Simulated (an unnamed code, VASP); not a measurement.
# Cross-check of Cu3Pt between VASP and the unnamed code

One calculation is typed for both programs; each brings its own data sets and cutoff. How far apart do they land? The cell comes out of the VASP series on this material, whose earlier steps may have relaxed, scaled or displaced it; both programs get it as it stands.

Method: plane waves, with VASP 6.6.1 beside it; relaxation of cell and atoms at PBEsol with D3(BJ), in the unnamed code.

## (1) Set-up

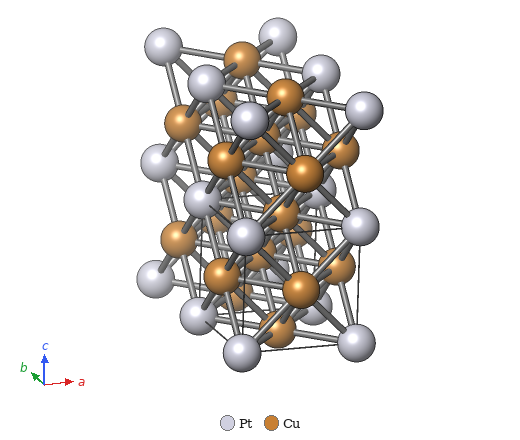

The cell as given, slightly off an axis (platinum light grey, copper orange). 1×2×2 cells are drawn. Some periodic images of atoms are drawn too.

Structure file:

```cif
data_structure
_symmetry_space_group_name_H-M 'P 1'
_symmetry_Int_Tables_number 1
_cell_length_a 3.6217
_cell_length_b 3.6217
_cell_length_c 3.6217
_cell_angle_alpha 90.000
_cell_angle_beta 90.000
_cell_angle_gamma 90.000
_cell_volume 47.51
loop_
_atom_site_label
_atom_site_type_symbol
_atom_site_fract_x
_atom_site_fract_y
_atom_site_fract_z
_atom_site_occupancy
Pt1 Pt 0.00000 0.00000 0.00000 1
Cu2 Cu 0.50000 0.50000 0.00000 1
Cu3 Cu 0.50000 0.00000 0.50000 1
Cu4 Cu 0.00000 0.50000 0.50000 1
```

## (2) the unnamed code: relaxation of cell and atoms, PBEsol with D3(BJ)

The unnamed code runs on its default PAW (the set named soft_2) files.

The relaxed volume is the usual yardstick between codes: its relative difference is about their pressure difference at one cell divided by the bulk modulus.

The input, input.yaml:

```yaml
crystal:
  lattice:
    - [3.6217157341, 0.0, 0.0]
    - [0.0, 3.6217157341, 0.0]
    - [0.0, 0.0, 3.6217157341]
  atoms:
    - { symbol: Pt, position: [0.0, 0.0, 0.0] }
    - { symbol: Cu, position: [0.5, 0.5, 0.0] }
    - { symbol: Cu, position: [0.5, 0.0, 0.5] }
    - { symbol: Cu, position: [0.0, 0.5, 0.5] }
hamiltonian:
  xc: pbesol
  pseudopotentials: { kind: paw }
  dispersion: d3bj
kpoints:
  mp_grid: { grid: [10, 10, 10] }
scf:
  occupations: { method: methfessel_paxton, width: 0.15 }
relax:
  f_tol: 0.01
  max_steps: 60
  cell: { stress_tol: 0.05 }
output:
  forces: true
  stress: true
```

On the command line:

```
$ dft run input.yaml --threads 4 --pin off --max-ram 9216MiB --backend cpu --events-out ev --progress --plain --runs-dir out
```

Numbers of over 12 decimals in the logs are rounded to 6 here.

Output:

```text
Engine: dft, aarch64-unknown-linux-gnu
Pseudopotentials: kind: paw
Pseudopotential: Pt, paw, valence charge 18, recommended cutoff 420 eV (normal), Pt.paw
Pseudopotential: Cu, paw, valence charge 19, recommended cutoff 420 eV (normal), Cu.paw
Functional definition: PBEsol
  exchange = pbesol_x
  correlation = pbesol_c
Crystal: 4 atoms, lattice volume = 47.505 Å³
Basis set: ecut = 420 eV, 925 PW (Γ), exchange–correlation on 50×50×50 points (8 copies of the dense FFT grid, shifted against one another)
Bands: 45, of which v1, the nominal top of the filled ones, is band 38 counted from 1 (37 counted from 0)
Symmetry: 48 space group operations
Space group: Pm-3m (ITA 221), of the structure as read, at distance tolerance 3.6e-5 Å
k-points: 56 of 1000
Non-local potential: Pt, projectors of the file, l = 0: 3, l = 1: 2, l = 2: 2, l = 3: 1
Non-local potential: Cu, projectors of the file, l = 0: 3, l = 1: 2, l = 2: 3, l = 3: 1
PAW form: soft (Blöchl's): semilocal exchange-correlation on the pseudo side does not see the compensation charge
PAW frozen core: Pt, regenerated for the run's functional, and the local potential with it (the file was generated under x = pbe(κ = 0.804, μ = 0.219515), c = pbe(β = 0.066725))
PAW frozen core: Cu, regenerated for the run's functional, and the local potential with it (the file was generated under x = pbe(κ = 0.804, μ = 0.219515), c = pbe(β = 0.066725))
PAW one-centre angular grid: Pt, 590 points (default); XC on 64 Gauss nodes
PAW one-centre angular grid: Cu, 590 points (default); XC on 64 Gauss nodes
Initial density: superposition of atomic densities (neutral atoms: chi_scale 0, normalization atom), corrected by the library's trained network
Initial wavefunctions: pseudopotential atomic-orbital guess
Functional: x = pbesol(κ = 0.804, μ = 0.123457), c = pbesol(β = 0.046)
SCF iter   1: F=—  HF=-32153.093540 eV  |F-HF|=—  |Δ(HF+E_count)|=         —  Δρ=1.91e-2  dr2=9.33e-2  ethr=1.77e-3  ⟨swp⟩=5.4  Hψ=8068  notcnv=0  defer=20
preconditioner: auto → Kerker (q_TF=auto, 2.944 Å⁻¹)  [metal: Δε(μ)=0.015 eV  Ē_g=10.271 eV  σ=0.150 eV  W_gap=0.08  n_scr=18 (ndim 8)  ℏωp=35.3 eV  f_vac=0.000  D(μ)=1.49/eV (n_scr^D=6)]
SCF iter   2: F=—  HF=-32153.075559 eV  |F-HF|=—  |Δ(HF+E_count)|=   1.80e-2  S|Δr|=    0.00e0  Δρ=2.92e-3  dr2=2.55e-3  ethr=1.24e-4  ⟨swp⟩=2.0  Hψ=4222  notcnv=0  defer=46
SCF iter   3: F=—  HF=-32153.074548 eV  |F-HF|=—  |Δ(HF+E_count)|=   1.01e-3  S|Δr|=    0.00e0  Δρ=2.31e-3  dr2=1.66e-3  ethr=3.40e-6  ⟨swp⟩=2.6  Hψ=3583  notcnv=0  defer=46
SCF iter   4: F=—  HF=-32153.073966 eV  |F-HF|=—  |Δ(HF+E_count)|=   5.82e-4  S|Δr|=    0.00e0  Δρ=2.48e-4  dr2=1.92e-5  ethr=2.22e-6  ⟨swp⟩=2.0  Hψ=3061  notcnv=0  defer=46
SCF iter   5: F=—  HF=-32153.074002 eV  |F-HF|=—  |Δ(HF+E_count)|=   3.55e-5  S|Δr|=    0.00e0  Δρ=9.94e-5  dr2=2.64e-6  ethr=2.56e-8  ⟨swp⟩=2.0  Hψ=4525  notcnv=0  defer=46
SCF iter   6: F=—  HF=-32153.074002 eV  |F-HF|=—  |Δ(HF+E_count)|=   3.34e-8  S|Δr|=    0.00e0  Δρ=2.35e-5  dr2=2.12e-7  ethr=3.52e-9  ⟨swp⟩=1.3  Hψ=2690  notcnv=0  defer=46
SCF iter   7: F=-32153.074002 eV  HF=-32153.074002 eV  |F-HF|=3.86e-9  |Δ(HF+E_count)|=   2.76e-8  S|Δr|=    0.00e0  Δρ=6.43e-6  dr2=1.65e-8  ethr=1.33e-10  ⟨swp⟩=4.1  Hψ=8486  notcnv=0
SCF 1 converged in 7 iterations: F = -32153.074002 eV  dr2 = 1.65e-8
  greatest PAW one-centre occupation: 1.000 electrons in one spin orbital (limit 2), on the Cu atom at site 1 (counted from 0), in its partial waves of l = 0
relax step   1: F+E_penalty+E_count = -32153.07400166 eV  Δ(F+E_penalty+E_count) = +0.000e0 eV  max|allowed force component| = 3.363e-28 eV/Å  Δτ_max = 0.0000 Å  P = -0.292 GPa  Ω = 47.505 Å³  (7 SCF iters, dr2 threshold 1.00e-7 eV, accepted)
[...]
relax step   2: F+E_penalty+E_count = -32153.07409177 eV  Δ(F+E_penalty+E_count) = -9.011e-5 eV  max|allowed force component| = 6.271e-29 eV/Å  Δτ_max = 0.0000 Å  P = -0.057 GPa  Ω = 47.455 Å³  energy of the carried Pulay correction = +3.558e-5 eV  (4 SCF iters, dr2 threshold 2.12e-7 eV, accepted)
[...]
relax step   3: F+E_penalty+E_count = -32153.07410259 eV  Δ(F+E_penalty+E_count) = -1.082e-5 eV  max|allowed force component| = 1.939e-29 eV/Å  Δτ_max = 0.0000 Å  P = +0.000 GPa  Ω = 47.443 Å³  energy of the carried Pulay correction = +4.424e-5 eV  (5 SCF iters, dr2 threshold 8.14e-9 eV, accepted)
[...]
relax step   4: F+E_penalty+E_count = -32153.07405965 eV  Δ(F+E_penalty+E_count) = +4.294e-5 eV  max|allowed force component| = 2.345e-29 eV/Å  Δτ_max = 0.0000 Å  P = +0.001 GPa  Ω = 47.443 Å³  stress off target by 1.49e-3 GPa  SCF on the basis re-selected at this cell (its energy is not comparable with the rows above)  (5 SCF iters)
basis re-selected at this cell: Δ(F+E_penalty+E_count) = +4.294e-5 eV, ΔP = +0.001 GPa vs the last step (what re-selecting the basis moved, of the pressure what is left beyond the Pulay correction that the steps carried, after the strain that the cell walked since its last selection, with what the two solves' SCF thresholds leave and, on support functions, any second-order correction that the steps lacked; it is no m [...]
SCF converged after 5 iterations
Stability not checked: this state was not tested for a lower state beside it, because cold or Methfessel-Paxton smearing, or corrected tetrahedra, fill the levels in a way that the test cannot read (fill_not_monotonic; see scf.lower_state_search)
Free energy (F): -32153.074060 eV
Harris-Foulkes:  -32153.074060 eV  (|F-HF|=3.64e-12)
Internal energy: -32153.074680 eV  (E = F + TS)
E sigma→0 (E₀):  -32153.074215 eV
Entropy (-TS):   0.000620 eV (0.155 meV/atom)
Fermi energy:    19.742930 eV
Step filling:    the computed levels leave a gap of 0.0000 eV = 0.0 smearing widths at the electron count; against every level under it full and every level over it empty, smearing changes F+E_penalty+E_count by -1.347 meV and its σ→0 estimate by -1.502 meV
--- Per-component energies (eV) ---
  E_band       = -1080.257563
  E_kinetic    = 1544.049965
  E_local      = -13333.542028  (includes V_loc(G=0)·N_el)
  E_nonlocal   = 1379.121307
  E_hartree    = 5811.317782
  E_xc         = -530.386573
  E_vxc        = -652.520554  (∫ρ·V_xc dr)
  E_paw        = -14195.819927  (= ΣΔE_a)
  E_vpaw       = -1640.002843  (= ΣTr[D̂ρ^β])
  E_aug_tail   = 0.001038  (compensation charges beyond the density's cutoff)
  E_ewald      = -12826.265968
  E_disp       = -2.455863  (pairwise vdW)
  E_core_change = 0.905588  (= ΣΔE_core)
  E_smearing   = 0.000620  (= −TS)
  E_closure    = 0.000000  (closes the sum)
  Σ components = -32153.074060   (vs F -32153.074060, Δ=0.00e0)
--- Forces (eV/Å), atoms counted from 1 ---
  atom   1  Pt    -0.00000000    -0.00000000    -0.00000000
  atom   2  Cu     0.00000000    -0.00000000     0.00000000
  atom   3  Cu    -0.00000000     0.00000000     0.00000000
  atom   4  Cu     0.00000000     0.00000000     0.00000000
  max |Σ_I F_I| component: 4.39e-29 eV/Å
--- Stress (GPa, compression-positive) ---
        0.001486       0.000000       0.000000
        0.000000       0.001486      -0.000000
        0.000000      -0.000000       0.001486
  P = ⅓ Tr σ = 0.0015 GPa (0.015 kbar)
--- Relaxed structure (3 steps of the walk, 3 accepted, 1 SCFs on fresh bases) ---
  F+E_penalty+E_count = -32153.07405965 eV   max|allowed force component| = 2.345e-29 eV/Å   (the final SCF, on the basis selected at the relaxed cell)
  cell:  # Å, volume = 47.4431 Å³
    - [3.620131, 0, 0]
    - [0, 3.620131, 0]
    - [0, 0, 3.620131]
  atoms:
    - { symbol: Pt, position: [0, 0, 0] }
    - { symbol: Cu, position: [0.5, 0.5, 0] }
    - { symbol: Cu, position: [0.5, 0, 0.5] }
    - { symbol: Cu, position: [0, 0.5, 0.5] }
```

Elapsed: 6 s, on 4 threads of Arm Neoverse V1, shared host; peak memory 0.44 GiB; 22 s of CPU time.

[end of part 1 of 2]

[Lines on the potential files, build, host, timing and source positions are cut from VASP's logs without a mark.]

[Logs are printed without paths, hosts, clocks, repeated set-up lines and the standing remarks that a program may print on its own settings, such as how far it seeks lower states.]

[Hosts, paths, dates, database ids (printed as entryN), source tags and the programs' standing remarks are cut or masked in the printed files.]
